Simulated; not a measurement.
# V_Al (0) in a 54-atom cell of AlN (F-43m), part 2 of 2

Aim: the structure, spin and electronic states of V_Al in AlN (F-43m) with charge 0. The model is a cell of 54 host atoms with 1 Al taken out.

Plane-wave PAW DFT, r2SCAN; relaxation and single points of a defect supercell.

So far: Starting point; Geometry, r2SCAN.

### 3. Levels and charges at this geometry

Level of this step: plane-wave PAW DFT, r2SCAN; single point of a neutral defect supercell on the structure relaxed with r2SCAN; PAW set soft_1.

The relaxed structure is kept and the sampling changed to a 2×2×2 shifted mesh. This run also reports how far each state near the gap is spread, and the spin density at the nuclei.

The sampling is now a 2×2×2 shifted mesh.

The input, q0_M3.point/input.yaml:

```yaml
crystal:
  checkpoint: "../q0_M3.relax.run"
  host: checkpoint
basis:
  ecutwfc: 500
  xc_grid: 2
hamiltonian:
  xc: r2scan
  pseudopotentials: { kind: paw, paw: { folder: soft_1 } }
kpoints:
  mp_grid: { grid: [2, 2, 2], shift: [0.5, 0.5, 0.5] }
magnetization:
  spin_polarized: true
  initial_magnetization: 3
  spin_locking: { lock_magnetization: hard }
scf:
  occupations: { method: fermi_dirac, width: 0.01 }
  max_iter: 80
output:
  forces: true
  eigenvalues: true
  charged_corrections:
    epsilon: 4.64
    static_epsilon: 8.51
    defect_position: [0.333333, 0.666667, 0.666667]
  eigenstates: { localisation: true }
  populations: true
  efg: {}
  band_densities: [{ bands: [v1, v1] }, { bands: [c1, c1] }]
  write_density: true
  write_potential: true
  volumetric_format: npy
checkpoint:
  read: "../q0_M3.relax.run"
  write: "../q0_M3.point.run"
  compress: false
  write_wavefunctions: false
  write_every: 100000
```

The run is started by

```
$ dft run input.yaml --threads 8 --pin off --max-ram 15073MiB --backend cpu --events-out ev --progress --plain --runs-dir out
```

Numbers of over 12 decimals in the logs are rounded to 6 here.

What it wrote:

```text
[...]
crystal.checkpoint: the structure is that of <dir>, a `relax` run, at its step 6: its result, under r2scan at a charge of 0 e; 53 atoms read, 0 with a starting moment; crystal.structure_sha256 for this input is
[...]
Crystal: 53 atoms, lattice volume = 588.824 Å³
Basis set: ecut = 500 eV, 15065 PW (Γ), exchange–correlation on 144×144×144 points (8 copies of the dense FFT grid, shifted against one another)
Bands: 161, of which v1, the nominal top of the filled ones, is band 107 counted from 1 (106 counted from 0)
Symmetry: 1 space group operations
[...]
k-points: 4 of 8 (time reversal used)
[...]
Stability of the state it starts from, as read at its close in the collinear treatment: not read, because the mixer in use, unlike msr1, does not test its closes by its own steps (another_mixer); its run was given moments
Starting moments: Σ|m| = 3 μB on 53 of 53 sites; this step starts from the density that it was given
[...]
SCF iter  12: F=-24517.577098 eV  HF=-24517.577098 eV  |F-HF|=3.17e-9  |Δ(HF+E_count)|=   1.25e-8  Δρ=1.26e-6 (↑8.28e-7 ↓1.26e-6)  dr2=2.08e-8  dr2_τ=1.83e-10  dr2_m=1.04e-9  M=3.000 μB ∫|m|=3.341 μB  ethr=4.69e-11  ⟨swp⟩=7.5  Hψ=6232  notcnv=0
SCF 1 converged in 12 iterations: F = -24517.577098 eV  dr2 = 2.08e-8
[...]
this state was not tested for a lower state beside it, because the mixer in use, unlike msr1, does not test its closes by its own steps (another_mixer; see scf.mixing.algorithm and scf.lower_state_search)
SCF converged after 12 iterations
Magnetization: 3.0000 μB (108.0000 up, 105.0000 down)
Absolute magnetization: 3.3458 μB (∫|ρ↑−ρ↓|, with the PAW one-centre terms)
[...]
Per-site moments (μB) at R_I (Å): [(8.452328870991644e-6, 0.791690), (-0.000284832, 0.791969), (3.0723120827610703e-6, 0.791969), [... 50 left out ...]
Free energy (F): -24517.577098 eV
[...]
Internal energy: -24517.577098 eV  (E = F + TS)
E sigma→0 (E₀):  -24517.577098 eV
Fermi energy:    6.924440 (↑ 8.135968, ↓ 6.924440) eV
[...]
--- Forces (eV/Å), atoms counted from 1 ---
  atom   1  Al     0.02189530     0.04288739     0.03990210
  atom   2  N     -0.03159405    -0.04122300    -0.03609739
  [... 2 atoms left out ...]
  atom   5  Al     0.12074813    -0.02518888     0.01401062
  [... 7 atoms left out ...]
  atom  13  Al     0.11866096     0.01627414    -0.02456783
  [... 3 atoms left out ...]
  atom  17  Al    -0.00869028     0.00131160     0.00231538
  atom  18  N     -0.08410450     0.00940935     0.01442399
  [... 2 atoms left out ...]
  atom  21  Al     0.01417382    -0.02198341     0.12047787
  [... 8 atoms left out ...]
  atom  30  N      0.01090161    -0.08279798     0.01314227
  [... 2 atoms left out ...]
  atom  33  Al     0.00257115     0.00039498    -0.00786473
  atom  34  N      0.01265999     0.00819845    -0.08394380
  atom  35  N     -0.11985019    -0.11813488    -0.11771259
  [... 14 atoms left out ...]
  atom  50  Al    -0.02240400     0.01278013     0.11951439
  [... 3 atoms left out ...]
  max |Σ_I F_I| component: 2.87e-2 eV/Å
--- PAW observables at the nuclei: V_zz in 10²¹ V/m², potentials from the cell's mean, atoms counted from 1 ---
  [... 8 lines on atoms farther from the defect left out ...]
  atom   5  Al V_zz =    -0.940515   η = 0.6612   by run symmetry: allowed
            electrostatic potential = -1229.748905 V   contact ρ = 10108.147525 e/Å³   contact ρ_s (e/Å³): all electrons -0.147358, valence -0.143262
  [... 14 lines on atoms farther from the defect left out ...]
  atom  13  Al V_zz =    -0.939264   η = 0.6582   by run symmetry: allowed
[...]
atom  17  Al V_zz =    -0.863907   η = 0.7631   by run symmetry: allowed
[...]
atom  18  N  V_zz =    +7.435444   η = 0.0025   by run symmetry: allowed
[...]
atom  21  Al V_zz =    -0.937933   η = 0.6597   by run symmetry: allowed
[...]
atom  30  N  V_zz =    +7.443056   η = 0.0027   by run symmetry: allowed
[...]
atom  33  Al V_zz =    -0.863311   η = 0.7655   by run symmetry: allowed
[...]
atom  34  N  V_zz =    +7.437852   η = 0.0024   by run symmetry: allowed
[...]
atom  35  N  V_zz =    +7.356745   η = 0.0002   by run symmetry: allowed
[...]
atom  50  Al V_zz =    -0.937248   η = 0.6622   by run symmetry: allowed
[...]
--- Band table (eV; the first three rows and the last of 8) ---
[...]
[... further k-points left out ...]
--- Löwdin populations: 53 sites ---
  site symbol       q [e]    m [muB]
     0     Al      1.9003     0.0002
     1      N      6.0290    -0.0003
  [... 2 atoms left out ...]
     4     Al      1.8970    -0.0197
  [... 7 atoms left out ...]
    12     Al      1.8970    -0.0197
  [... 3 atoms left out ...]
    16     Al      1.8976    -0.0205
    17      N      5.8053     0.7069
  [... 2 atoms left out ...]
    20     Al      1.8970    -0.0197
  [... 8 atoms left out ...]
    29      N      5.8050     0.7074
  [... 2 atoms left out ...]
    32     Al      1.8977    -0.0205
    33      N      5.8052     0.7070
    34      N      5.8037     0.7121
  [... 14 atoms left out ...]
    49     Al      1.8970    -0.0197
  [... 3 atoms left out ...]
  spilling = 0.007958 (of n_electrons = 213.000000)
--- Band densities, each state counted as filled ---
  window                                       electrons  max residual (eV)  cut levels
  bands: [v1, v1]                    1.000000 + 1.000000             2.4e-4           2
  bands: [c1, c1]                    1.000000 + 1.000000             2.9e-4           2
```

The job ended after 63 s (8 threads of AMD EPYC 7R43, shared host; peak memory 4.6 GiB; 7.7 min of CPU time).

Reading the cycles: dr2 is the Hartree energy of the density residual (eV), the measure of convergence; HF is the Harris–Foulkes estimate of the energy, which meets the free energy F at convergence.

Under r2SCAN at a 2×2×2 shifted mesh the largest force component on this structure is 0.15 eV/Å, so it isn't at rest in these settings.

States next to the filling edge at the first k-point, on the run's own zero (eigenstates.tsv). The participation number counts the atoms that a state is spread over, of 53; bands count from 0.

```
spin  band  energy (eV)  occupation  participation  largest share on  share
down    99        5.601        1.00           20.1               N41   0.10
down   100        5.643        1.00           25.0               N32   0.08
down   101        5.643        1.00           25.0               N24   0.08
down   102        5.775        1.00           30.9               N35   0.06
down   103        5.775        1.00           30.9               N35   0.06
down   104        6.130        1.00            7.3               N18   0.20
down   105        7.715        0.00            2.8               N35   0.59
down   106        7.892        0.00            3.6               N18   0.42
down   107        7.893        0.00            3.6               N30   0.48
down   108       10.919        0.00           48.6               N10   0.04
down   109       11.096        0.00           46.7               Al7   0.03
  up   102        5.522        1.00           26.9               N24   0.06
  up   103        5.648        1.00            5.7               N35   0.38
  up   104        5.655        1.00           26.1               N34   0.08
  up   105        5.655        1.00           26.1               N30   0.08
  up   106        5.882        1.00           12.9               N34   0.18
  up   107        5.882        1.00           12.9               N18   0.20
  up   108       10.873        0.00           50.1               N10   0.03
  up   109       11.017        0.00           47.6               Al7   0.03
  up   110       11.098        0.00           46.8               Al9   0.03
  up   111       11.099        0.00           46.8               Al9   0.03
  up   112       11.789        0.00           44.2              Al11   0.04
```

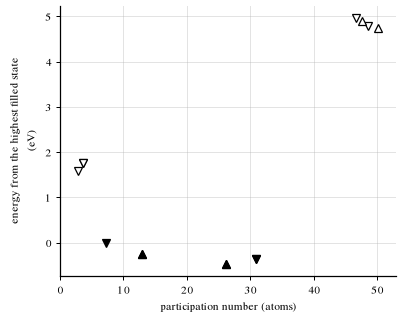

States next to the filling edge at the first k-point: energy against spread. Filled marks are occupied, open marks empty; triangles up and down are the spins.

Under r2SCAN at the first k-point of a 2×2×2 shifted mesh, the highest filled state is spin down, spread over 7 of 53 atoms, and the lowest empty one, 1.58 eV above it, is spin down, spread over 3 of 53 atoms.

Löwdin populations of the atoms near the centre, and their excess over far atoms of the same element, which can also hold differences between inequivalent host sites (the log counts sites from 0):

```
atom  distance from the centre (Å)  electrons  excess
 N18                          2.17      5.805  -0.220
 N34                          2.17      5.805  -0.220
 N30                          2.18      5.805  -0.220
 N35                          2.21      5.804  -0.222
 Al5                          3.14      1.897  -0.005
Al21                          3.14      1.897  -0.005
Al17                          3.15      1.898  -0.004
Al33                          3.15      1.898  -0.004
```

The largest moments in the atoms' spheres: N35 0.49, N30 0.48, N34 0.48, N18 0.48, N24 0.06, N53 0.06 μB.

Isotropic hyperfine couplings from the contact spin densities (Fermi contact term with core polarisation, no dipolar part), the largest:

```
atom  isotope  distance from the centre (Å)  contact spin density (e/Å³)  A (MHz)
 N35      14N                          2.21                        0.752     12.0
 N34      14N                          2.17                        0.746     11.9
 N30      14N                          2.18                        0.746     11.9
 N18      14N                          2.17                        0.745     11.9
Al23     27Al                          3.16                       -0.152     -8.7
Al31     27Al                          3.16                       -0.152     -8.7
Al52     27Al                          3.16                       -0.152     -8.7
Al29     27Al                          3.15                       -0.150     -8.6
Al33     27Al                          3.15                       -0.150     -8.6
Al17     27Al                          3.15                       -0.150     -8.6
```

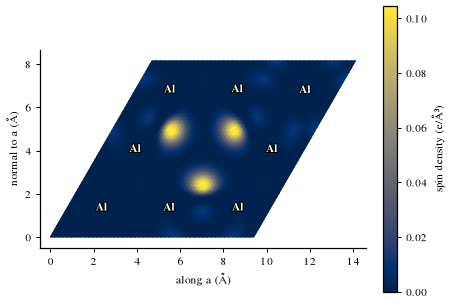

Spin density in the ac plane at fractional y = 0.667, through the centre, with atoms of Al within 0.45 Å of it.

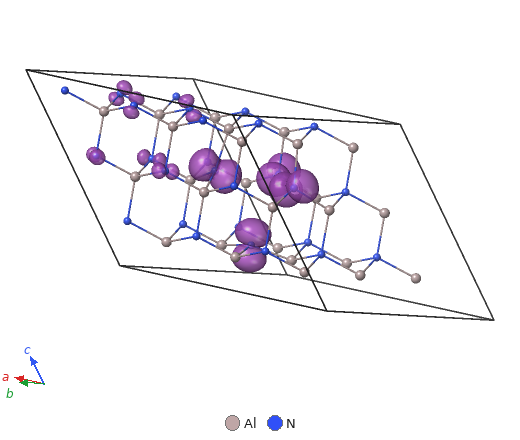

Surface of spin density = 0.053 e/Å³, which holds about 70 % of the integral of its size.

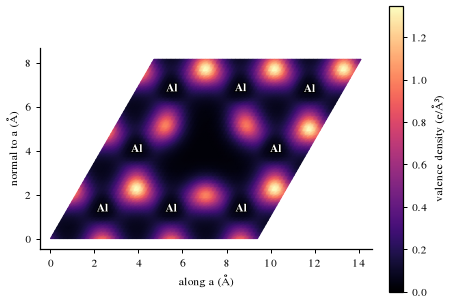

Valence density in the ac plane at fractional y = 0.667, through the centre, with atoms of Al within 0.45 Å of it. It is the smooth field of the valence electrons, not physical close to the nuclei.

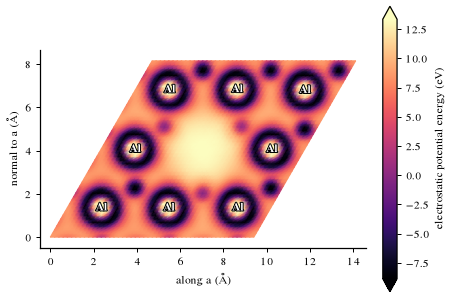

Electrostatic potential energy in the ac plane at fractional y = 0.667, through the centre, with atoms of Al within 0.45 Å of it. With pseudopotentials it is smooth inside the atoms' cores, unlike the true potential.

From the caveats of place-levels on the r2SCAN run of this state at a 2×2×2 shifted mesh, each cut to its opening words:

- charge 0 (3 μB): its alignment with the host at atomic sites is doubtful: the mean over the far sites moves by +0.0572 eV from their farther parts to their nearer, more than [...]
- charge 0 (3 μB): flagged: stability check not made

### 4. What came out

| Item | Value |
| --- | --- |
| charge | 0 |
| total moment | 3.00 μB, locked in the input |
| energy gained in the first finished relaxation of this state as set up | 2.41 eV, from the randomly displaced start |
| largest displacement from the ideal sites | 0.28 Å |
| atoms nearest to the centre | N 2.17, N 2.17, N 2.18, N 2.21, Al 3.14, Al 3.14, Al 3.15, Al 3.15, Al 3.15, Al 3.15, Al 3.15, Al 3.16, Al 3.16, Al 3.16 Å |
| highest filled state at the first k-point | spin down, spread over 7 of 53 atoms |
| lowest empty state at the first k-point | 1.58 eV above it, spin down, spread over 3 of 53 atoms |
| largest moment in an atom's sphere | 0.49 μB on N35; 3 others come within a tenth of that |

In words: At charge 0 the cell relaxes by 2.41 eV from its start (a figure that depends in part on that start) in its first finished relaxation; after the last one (r2SCAN) atoms stand up to 0.28 Å from the ideal sites; at the first k-point the highest filled state is spread over 7 of 53 atoms and the lowest empty one lies 1.58 eV above it. place-levels (r2SCAN) holds charge 0 at 3 μB (lowest) and 1 μB (0.13 eV over the lowest), and puts (+1/0) at 0.59 eV and (0/−1) at 1.69 eV above the valence top, with a gap of 3.88 eV. The energy fell by 2.414 eV from the randomly displaced start; against the sites as typed, N35 ends farthest off, by 0.28 Å, once the mean shift is taken out. What this leaves open: r2SCAN makes the gap too small and tends to spread out bound carriers; force components of up to 0.15 eV/Å remain in a run at the final settings.

[Logs are printed without paths, hosts, clocks, repeated set-up lines and the standing remarks that a program may print on its own settings, such as how far it seeks lower states.]

[Hosts, paths, dates, database ids (printed as entryN), source tags and the programs' standing remarks are cut or masked in the printed files.]

[A defect's name tells the site on which it was built; relaxed atoms can leave that site.]

[For some hosts the program warned that the k-mesh of the response run may be too coarse for force constants and the static dielectric constant; such warnings are not shown here.]
